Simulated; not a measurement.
**BiS2: further runs on the relaxed cell**

The task, for BiS2: measure the bulk modulus from energies at several volumes.

Program: an electronic-structure code. Level of theory: DFT PBEsol, scalar-relativistic, plane waves, PAW. These are calculated values, not measurements.

## Step 1: Starting point

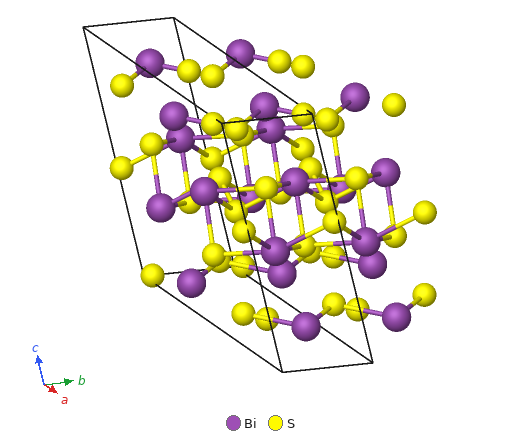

The starting structure, seen slightly off an axis (bismuth purple, sulfur yellow). 1×2×1 cells are drawn. The cell drawn here is the conventional one.

Coordinates:

```
CELL_PARAMETERS angstrom
7.87845 -1.99657 0.03410
7.87845 1.99657 0.03410
-6.94206 0.00000 8.80471
ATOMIC_POSITIONS crystal
Bi 0.70723 0.70723 0.61302
Bi 0.60107 0.60107 0.87442
Bi 0.39893 0.39893 0.12558
Bi 0.29277 0.29277 0.38698
S 0.65351 0.65351 0.33753
S 0.21450 0.21450 0.84760
S 0.07692 0.07692 0.03203
S 0.78550 0.78550 0.15240
S 0.96353 0.96353 0.55209
S 0.92308 0.92308 0.96797
S 0.34649 0.34649 0.66247
S 0.03647 0.03647 0.44791
```

It goes back to an entry of the Materials Project, which need not be the stable form.

It is the result of an earlier relaxation at this level (volume 23.16 Å³/atom; gap on the mesh: 0.97 eV).

## Step 2: Volume × 0.97

Contents of input.yaml:

```yaml
crystal:
  lattice:
    - [7.798864521, -1.9764024802, 0.0337540481]
    - [7.798864521, 1.9764024802, 0.0337540481]
    - [-6.8719353139, 0.0, 8.7157656908]
  atoms:
    - { symbol: Bi, position: [0.7072331422, 0.7072331422, 0.6130218393] }
    - { symbol: Bi, position: [0.6010694987, 0.6010694987, 0.8744218753] }
    - { symbol: Bi, position: [0.3989305013, 0.3989305013, 0.1255781247] }
    - { symbol: Bi, position: [0.2927668578, 0.2927668578, 0.3869781607] }
    - { symbol: S, position: [0.6535058639, 0.6535058639, 0.3375291665] }
    - { symbol: S, position: [0.2145004005, 0.2145004005, 0.8475970476] }
    - { symbol: S, position: [0.0769199342, 0.0769199342, 0.0320342777] }
    - { symbol: S, position: [0.7854995995, 0.7854995995, 0.1524029524] }
    - { symbol: S, position: [0.9635266429, 0.9635266429, 0.552089773] }
    - { symbol: S, position: [0.9230800658, 0.9230800658, 0.9679657223] }
    - { symbol: S, position: [0.3464941361, 0.3464941361, 0.6624708335] }
    - { symbol: S, position: [0.0364733571, 0.0364733571, 0.447910227] }
basis:
  ecutwfc: 420
kpoints:
  mp_grid: { grid: [8, 8, 4] }
hamiltonian:
  xc: pbesol
scf:
  occupations: { method: gaussian, width: 0.02 }
output:
  forces: true
  stress: true
  eigenvalues: true
  write_density: true
  write_potential: true
  elf: true
  volumetric_format: npy
relax:
  adjacent_minimum: "off"
  f_tol: 0.01
  max_steps: 30
  cell: { stress_tol: 0.1, fix: [volume] }
```

The run is started by

```bash
> dft run input.yaml --threads 8 --pin off --max-ram 22528MiB --backend cpu --events-out ev --progress --plain --runs-dir out
```

Standard output:

```text
Warning: RAYON_NUM_THREADS=8 ignored (pool sized by the plan → 8); use --threads N
basis.fft_grid_basis auto: the FFT boxes are laid along the combinations [[1, -1, 0], [0, 1, 0], [1, 0, 1]] of the cell's own vectors, 3.953, 8.045 and 9.018 Å long. The dense box has 27×54×64 points. Along the cell's own vectors, as sized, it would have 54×54×75, 2.34 times as many. Of the 4 symmetry operations that the crystal satisfies within crystal.symmetry.tolerance (time reversal apart; of a slab, those that keep its plane) the dense box along the cell's own vectors carries 4, and the one as laid loses 2 of those. basis.fft_grid_basis: typed keeps the cell's own vectors: state it where this run's energies or levels are differenced outside the engine with another run's, or held beside a run that keeps those vectors. Those combinations have planes normal to reciprocal vector 3, as the cell's own vectors have. Each planar average written beside output.write_density, output.write_potential has a row for each plane of the box: 64. The volumetric files lie along those combinations, not along the cell's own vectors: a cube or XSF file states them, and fields.json those of NumPy files.
Engine: dft, aarch64-unknown-linux-gnu
Pseudopotentials: kind: paw
Pseudopotential: Bi, paw, valence charge 15, recommended cutoff 420 eV (normal), Bi.paw
Pseudopotential: S, paw, valence charge 6, recommended cutoff 420 eV (normal), S.paw
Functional definition: PBEsol
  exchange = pbesol_x
  correlation = pbesol_c
Crystal: 12 atoms, lattice volume = 269.601 Å³
Basis set: ecut = 420 eV, 5293 PW (Γ), FFT grids on a1−a2, a2, a1+a3, exchange–correlation on 54×108×128 points (8 copies of the dense FFT grid, shifted against one another)
Bands: 66, of which v1, the nominal top of the filled ones, is band 54 counted from 1 (53 counted from 0)
Symmetry: 4 space group operations
Space group: C2/m (ITA 12), of the structure as read, at distance tolerance 6.5e-5 Å
k-points: 78 of 256
Non-local potential: Bi, projectors of the file, l = 0: 2, l = 1: 2, l = 2: 2, l = 3: 2
Non-local potential: S, projectors of the file, l = 0: 2, l = 1: 2, l = 2: 2
PAW form: soft (Blöchl's): semilocal exchange-correlation on the pseudo side does not see the compensation charge
PAW frozen core: Bi, regenerated for the run's functional, and the local potential with it (the file was generated under x = pbe(κ = 0.804, μ = 0.2195149727645171), c = pbe(β = 0.06672455060314922))
PAW frozen core: S, regenerated for the run's functional, and the local potential with it (the file was generated under x = pbe(κ = 0.804, μ = 0.2195149727645171), c = pbe(β = 0.06672455060314922))
PAW one-centre angular grid: Bi, 590 points (default); XC on 64 Gauss nodes
PAW one-centre angular grid: S, 110 points (default); XC on 64 Gauss nodes
Initial density: superposition of atomic densities (neutral atoms: chi_scale 0, normalization atom), corrected by the library's trained network
Initial wavefunctions: pseudopotential atomic-orbital guess
Functional: x = pbesol(κ = 0.804, μ = 0.12345679012345678), c = pbesol(β = 0.046)
SCF iter   1: F=—  HF=-56050.963828 eV  |F-HF|=—  |Δ(HF+E_count)|=         —  Δρ=5.40e-3  dr2=1.43e-1  ethr=1.77e-3  ⟨swp⟩=6.1  Hψ=20673  notcnv=0  defer=14
preconditioner: auto → Resta (q_TF=auto, 2.342 Å⁻¹)  ε∞=3.4  [insulator: Δε(μ)=0.878 eV  Ē_g=15.186 eV  σ=0.020 eV  W_gap=1.00  n_scr=60 (ndim 8)  ℏωp=23.5 eV  f_vac=0.001  D(μ)=0.00/eV (n_scr^D=0)  ε∞_Penn≈3.4]
SCF iter   2: F=—  HF=-56050.933417 eV  |F-HF|=—  |Δ(HF+E_count)|=   3.04e-2  Δρ=2.70e-3  dr2=3.31e-2  ethr=1.32e-4  ⟨swp⟩=2.0  Hψ=6415  notcnv=0  defer=427
SCF iter   3: F=—  HF=-56050.926328 eV  |F-HF|=—  |Δ(HF+E_count)|=   7.09e-3  Δρ=4.55e-4  dr2=6.93e-4  ethr=3.06e-5  ⟨swp⟩=2.1  Hψ=6940  notcnv=0  defer=435
SCF iter   4: F=—  HF=-56050.926287 eV  |F-HF|=—  |Δ(HF+E_count)|=   4.12e-5  Δρ=1.29e-4  dr2=4.33e-5  ethr=6.41e-7  ⟨swp⟩=2.1  Hψ=8909  notcnv=0  defer=435
SCF iter   5: F=—  HF=-56050.926544 eV  |F-HF|=—  |Δ(HF+E_count)|=   2.57e-4  Δρ=2.56e-5  dr2=2.06e-6  ethr=4.01e-8  ⟨swp⟩=2.0  Hψ=7395  notcnv=0  defer=435
SCF iter   6: F=—  HF=-56050.926546 eV  |F-HF|=—  |Δ(HF+E_count)|=   1.32e-6  Δρ=5.89e-6  dr2=1.52e-7  ethr=1.91e-9  ⟨swp⟩=2.2  Hψ=7209  notcnv=0  defer=435
SCF iter   7: F=-56050.926546 eV  HF=-56050.926546 eV  |F-HF|=4.55e-9  |Δ(HF+E_count)|=   9.29e-8  Δρ=1.56e-6  dr2=1.21e-8  ethr=9.26e-11  ⟨swp⟩=14.5  Hψ=41310  notcnv=0
SCF 1 converged in 7 iterations: F = -56050.926546 eV  dr2 = 1.21e-8
relax step   1: F+E_penalty+E_count = -56050.92654590 eV  Δ(F+E_penalty+E_count) = +0.000e0 eV  max|allowed force component| = 2.345e-1 eV/Å  Δτ_max = 0.0000 Å  P = +2.506 GPa  Ω = 269.601 Å³  fix = [volume]  reactions: volume +2.506 GPa  (7 SCF iters, dr2 threshold 1.00e-7 eV, accepted)
[... from here on, the SCF cycles and remarks between the steps are left out ...]
relax step   2: F+E_penalty+E_count = -56050.92119114 eV  Δ(F+E_penalty+E_count) = +5.355e-3 eV  max|allowed force component| = 3.131e-1 eV/Å  Δτ_max = 0.0754 Å  P = +0.629 GPa  Ω = 269.601 Å³  energy of the carried Pulay correction = -6.153e-18 eV  fix = [volume]  (6 SCF iters, dr2 threshold 1.20e-6 eV, rejected (line search))
relax step   3: F+E_penalty+E_count = -56050.95555859 eV  Δ(F+E_penalty+E_count) = -2.901e-2 eV  max|allowed force component| = 7.385e-2 eV/Å  Δτ_max = 0.0366 Å  P = +1.523 GPa  Ω = 269.601 Å³  energy of the carried Pulay correction = +3.692e-17 eV  fix = [volume]  reactions: volume +1.523 GPa  (8 SCF iters, accepted)
relax step   4: F+E_penalty+E_count = -56050.95686389 eV  Δ(F+E_penalty+E_count) = -1.305e-3 eV  max|allowed force component| = 5.780e-2 eV/Å  Δτ_max = 0.0401 Å  P = +1.214 GPa  Ω = 269.601 Å³  energy of the carried Pulay correction = +1.231e-17 eV  fix = [volume]  reactions: volume +1.214 GPa  (6 SCF iters, dr2 threshold 3.41e-7 eV, accepted)
relax step   5: F+E_penalty+E_count = -56050.95907149 eV  Δ(F+E_penalty+E_count) = -2.208e-3 eV  max|allowed force component| = 2.618e-2 eV/Å  Δτ_max = 0.0146 Å  P = +1.239 GPa  Ω = 269.601 Å³  energy of the carried Pulay correction = +1.231e-17 eV  fix = [volume]  reactions: volume +1.239 GPa  (6 SCF iters, dr2 threshold 2.09e-7 eV, accepted)
relax step   6: F+E_penalty+E_count = -56050.95927719 eV  Δ(F+E_penalty+E_count) = -2.057e-4 eV  max|allowed force component| = 8.117e-3 eV/Å  Δτ_max = 0.0032 Å  P = +1.255 GPa  Ω = 269.601 Å³  fix = [volume]  reactions: volume +1.255 GPa  (6 SCF iters, accepted)
relax step   7: F+E_penalty+E_count = -56050.95927435 eV  Δ(F+E_penalty+E_count) = +2.836e-6 eV  max|allowed force component| = 8.123e-3 eV/Å  Δτ_max = 0.0000 Å  P = +1.254 GPa  Ω = 269.601 Å³  fix = [volume]  reactions: volume +1.254 GPa  stress off target by 1.70e-2 GPa on what of the cell is left free  SCF on the basis re-selected at this cell (its energy is not comparable with the rows above)  (8 SCF iters)
basis re-selected at this cell: Δ(F+E_penalty+E_count) = +2.836e-6 eV, ΔP = -0.000 GPa vs the last step (what re-selecting the basis moved, of the pressure what is left beyond the Pulay correction that the steps carried, after the strain that the cell walked since its last selection, with what the two solves' SCF thresholds leave and, on support functions, any second-order correction that the steps lacked; it is no measure of the basis error at this ecutwfc). The dense FFT grid was sized anew with the basis: this SCF ran on 27×60×60 points, the steps before it on 27×54×64, so part of this shift can come from that change (see relax.cell in the input reference). This SCF's stress stands 1.70e-2 GPa from its target on what of the cell is left free (relax.cell.stress_tol is 1.00e-1 GPa) and its largest allowed force component is 8.12e-3 eV/Å (relax.f_tol is 1.00e-2 eV/Å): within both
SCF converged after 8 iterations
Free energy (F): -56050.959274 eV
Harris-Foulkes:  -56050.959274 eV  (|F-HF|=0.00e0)
Internal energy: -56050.959274 eV  (E = F + TS)
E sigma→0 (E₀):  -56050.959274 eV
Fermi energy:    9.327473 eV
--- Per-component energies (eV) ---
  E_band       = -369.435126
  E_kinetic    = 2059.309864
  E_local      = -7006.999850  (includes V_loc(G=0)·N_el)
  E_nonlocal   = 2489.518015
  E_hartree    = 2278.609027
  E_xc         = -1373.382570
  E_vxc        = -1279.178509  (∫ρ·V_xc dr)
  E_paw        = -46710.476577  (= ΣΔE_a)
  E_vpaw       = -1189.300878  (= ΣTr[D̂ρ^β])
  E_aug_tail   = -0.001825  (compensation charges beyond the density's cutoff)
  E_ewald      = -7788.389962
  E_core_change = 0.854603  (= ΣΔE_core)
  E_smearing   = -0.000000  (= −TS)
  E_closure    = 0.000000  (closes the sum)
  Σ components = -56050.959274   (vs F -56050.959274, Δ=0.00e0)
--- Forces (eV/Å), atoms counted from 1 ---
  atom   1  Bi    -0.00204171    -0.00000000    -0.00622415
  atom   2  Bi    -0.00226841    -0.00000000    -0.00564585
  atom   3  Bi     0.00226841     0.00000000     0.00564585
  atom   4  Bi     0.00204171     0.00000000     0.00622415
  atom   5  S      0.00331577    -0.00000000     0.00344682
  atom   6  S      0.00058995     0.00000000    -0.00796864
  atom   7  S     -0.00812340    -0.00000000    -0.00314715
  atom   8  S     -0.00058995    -0.00000000     0.00796864
  atom   9  S     -0.00235374     0.00000000    -0.00020799
  atom  10  S      0.00812340     0.00000000     0.00314715
  atom  11  S     -0.00331577     0.00000000    -0.00344682
  atom  12  S      0.00235374    -0.00000000     0.00020799
  max |Σ_I F_I| component: 1.22e-18 eV/Å
--- Stress (GPa, compression-positive) ---
        1.266106       0.000000      -0.009017
        0.000000       1.240892      -0.000000
       -0.009017      -0.000000       1.256159
  P = ⅓ Tr σ = 1.2544 GPa (12.544 kbar)
--- Band table (eV; the first three rows and the last of 78) ---
  k-point 0: bands = ["-14.0757", "-14.0706", "-14.0484", "-14.0483", "-14.0464", "-14.0404", "-14.0289", "-14.0257", "-14.0252", "-14.0202", "-14.0161", "-14.0159", "-14.0068", "-14.0020", "-13.9993", "-13.9976", "-13.9908", "-13.9796", "-13.9792", "-13.9667", "-6.6204", "-6.0718", "-4.7688", "-4.6562", "-3.9067", "-3.7098", "-3.0480", "-2.7924", "-0.9507", "-0.5759", "-0.0840", "0.5992", "3.1786", "4.0155", "4.2440", "4.3218", "5.0588", "5.3419", "5.4906", "5.5837", "5.8314", "5.9167", "6.0849", "6.4550", "6.5507", "7.0501", "7.1568", "7.4901", "7.8174", "7.8836", "7.9513", "8.3550", "8.6256", "8.7761", "10.0589", "10.1626", "10.6241", "10.9198", "11.2912", "11.4789", "11.5635", "11.7395", "12.0255", "12.1153", "12.1259", "12.2024"]
[... 3 lines left out ...]
--- Relaxed structure (6 steps of the walk, 5 accepted, 1 SCFs on fresh bases) ---
  F+E_penalty+E_count = -56050.95927435 eV   max|allowed force component| = 8.123e-3 eV/Å   (the final SCF, on the basis selected at the relaxed cell)
  cell:  # Å, volume = 269.6012 Å³
    - [7.845823763380052, -1.980646202160819, 0.059870452081301304]
    - [7.845823763380052, 1.980646202160819, 0.0598704520813013]
    - [-6.883720587911159, -4.6058474831155075e-18, 8.622009147202526]
  atoms:
    - { symbol: Bi, position: [0.7098920516434685, 0.7098920516434685, 0.6187199152335502] }
    - { symbol: Bi, position: [0.597807882374872, 0.597807882374872, 0.866444006637292] }
    - { symbol: Bi, position: [0.40219211762512813, 0.40219211762512813, 0.13355599336270813] }
    - { symbol: Bi, position: [0.2901079483565315, 0.2901079483565315, 0.3812800847664499] }
    - { symbol: S, position: [0.6519376729490168, 0.6519376729490168, 0.3350264443401909] }
    - { symbol: S, position: [0.2163242590744189, 0.2163242590744189, 0.8479547810051513] }
    - { symbol: S, position: [0.07620128677696698, 0.07620128677696698, 0.029307167253971173] }
    - { symbol: S, position: [0.783675740925581, 0.783675740925581, 0.1520452189948487] }
    - { symbol: S, position: [0.9633913491196763, 0.9633913491196763, 0.552810701129302] }
    - { symbol: S, position: [0.9237987132230329, 0.9237987132230329, 0.9706928327460289] }
    - { symbol: S, position: [0.34806232705098317, 0.34806232705098317, 0.664973555659809] }
    - { symbol: S, position: [0.03660865088032353, 0.03660865088032353, 0.44718929887069786] }
```

It took 2 min on 8 threads of Arm Neoverse V1, shared host; peak memory 1.7 GiB.

Relaxation path:

```csv
step,E - E(step 1) (eV/cell),largest force component (eV/Å),pressure (GPa),volume (Å³)
1,0.0000,0.2345,2.51,269.60
2,0.0054,0.3131,0.63,269.60
3,-0.0290,0.0739,1.52,269.60
4,-0.0303,0.0578,1.21,269.60
5,-0.0325,0.0262,1.24,269.60
6,-0.0327,0.0081,1.25,269.60
7,-0.0327,0.0081,1.25,269.60
```

Step 1 is the start. Step 7 repeats the geometry before it on a plane-wave basis chosen anew for that cell, so its energy need not be comparable with the rows above. Step 2 was tried and not accepted.

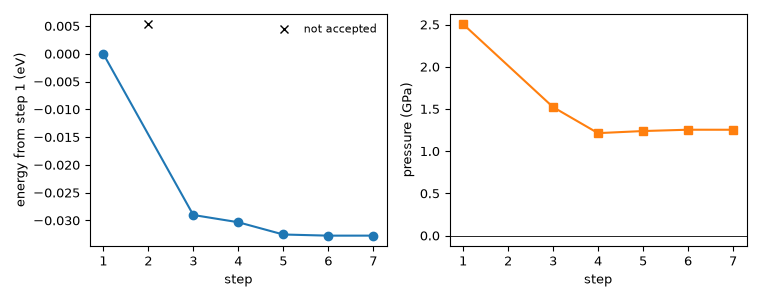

Energy and pressure along the relaxation.

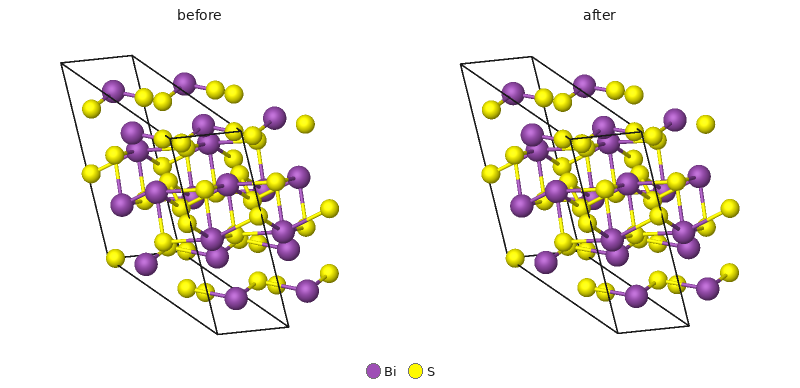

Before and after, at one scale.

Lengths and angles in the start's conventional setting:

|  | before | after | change |
| --- | --- | --- | --- |
| a (Å) | 15.598 | 15.692 | +0.6 % |
| b (Å) | 3.953 | 3.961 | +0.2 % |
| c (Å) | 11.099 | 11.033 | -0.6 % |
| β (°) | 128.01 | 128.17 | +0.1 % |
| volume (Å³/atom) | 22.47 | 22.47 | 0.0 % |
| shortest distance (Å) | 2.040 | 2.056 | +0.8 % |
| space group (0.01 Å) | C2/m | C2/m | same |

Forces and stress were held to the start's 4 operations: a distortion of lower symmetry was not tested.

Axes a, b and c in the maps are those of this run's conventional cell (a, b, c = 15.692, 3.961, 11.033 Å).

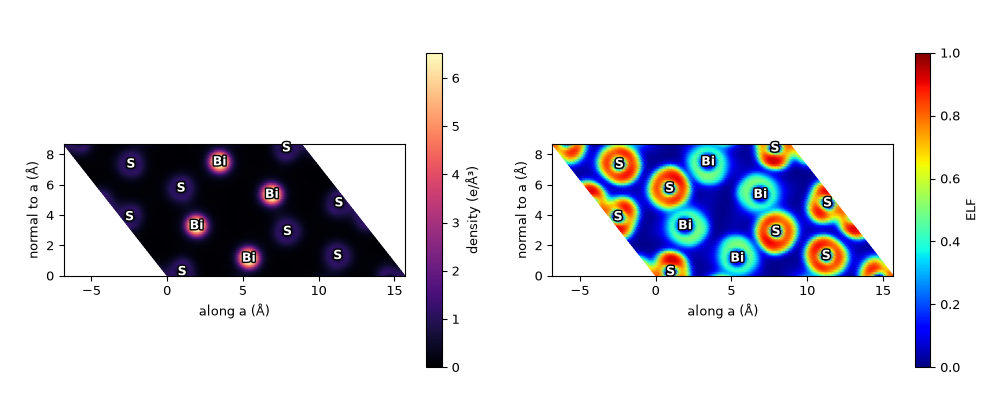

Density (left) and ELF (right) in a lattice plane of the grid's cell (edges 15.69 and 11.03 Å, at 0.000 of the third edge), which holds Bi and S. Only atoms in the plane are labelled; the density scale stops at 6.52 e/Å³. Both are smooth fields of the valence electrons: close to the nuclei they are not physical.

Outside the cores ELF peaks at 0.93 in the shell around S, 0.8 Å from S; 0.92 beside S, off the lines to its neighbours, 0.8 Å from S; 0.81 on the S–S line, 1.0 Å from S.

(Continued in part 2 of 4.)
